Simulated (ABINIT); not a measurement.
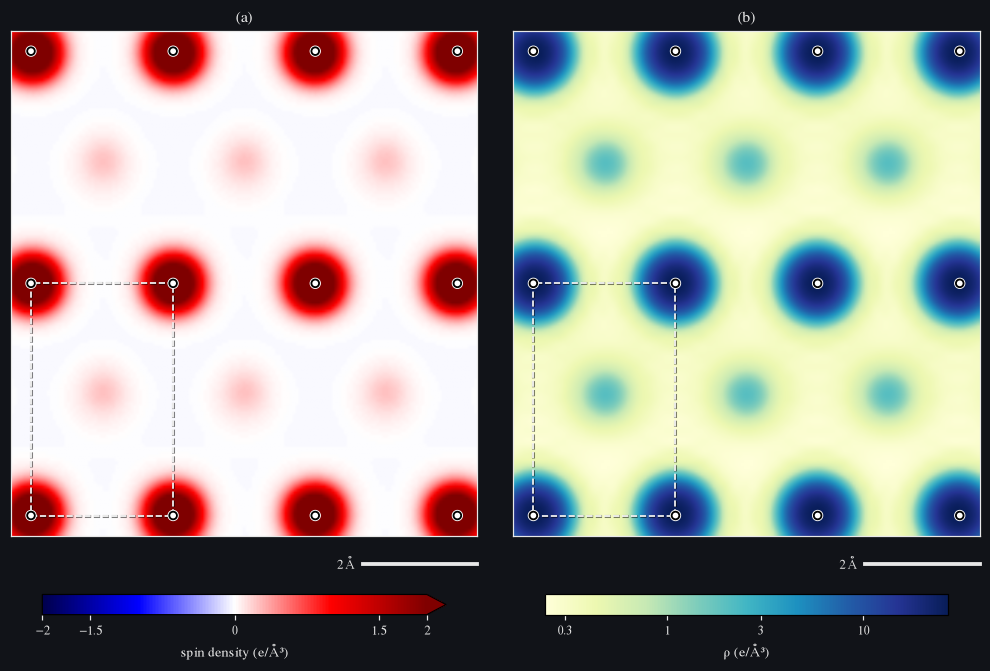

Co. (a) magnetisation density (up minus down); (b) valence pseudo-density on the (100) plane of the conventional cell. Circles mark the nuclei in the plane (Co).

Space group P-3m1; a structure from a database of computed crystals, not necessarily the ambient phase; not relaxed (largest force 0.5 eV/Å); spin-polarised.

Computed with ABINIT 10.8.3, Kohn-Sham DFT of a periodic cell, PBE, JTH PAW PBE v2.0.

The density is the valence pseudo-density of a PAW calculation; it isn't the true density close to the nuclei.

```cif
data_structure
_symmetry_space_group_name_H-M 'P 1'
_symmetry_Int_Tables_number 1
_cell_length_a 2.4874
_cell_length_b 2.4874
_cell_length_c 4.0633
_cell_angle_alpha 90.000
_cell_angle_beta 90.000
_cell_angle_gamma 120.000
_cell_volume 21.77
loop_
_atom_site_label
_atom_site_type_symbol
_atom_site_fract_x
_atom_site_fract_y
_atom_site_fract_z
_atom_site_occupancy
Co1 Co 0.33333 0.66667 0.74014 1
Co2 Co 0.66667 0.33333 0.25986 1
```

Question: Interpret the plot.

Answer: The section cuts through Co sites.
Atoms just off the plane (Co, 0.7 Å away) can leave unmarked features too.
Co–Co (2.49 Å): ρ is about 0.32 e/Å³ halfway.
Between the atoms the lowest density in this plane is 0.24 e/Å³.
The spin density sits on Co: +1.7 μB (×2) in one cell of 2 atoms: parallel moments (a ferromagnetic arrangement) in this solution. The cell of the calculation (2 atoms) carries 3.3 μB of net spin moment.

Run time: the PBE single point behind this (2 atoms in its input) took 3.1 min of wall time on one thread of Arm Neoverse V2. Command: `abinit run.abi > log 2>&1`. The host was shared with other jobs, which can slow a run.
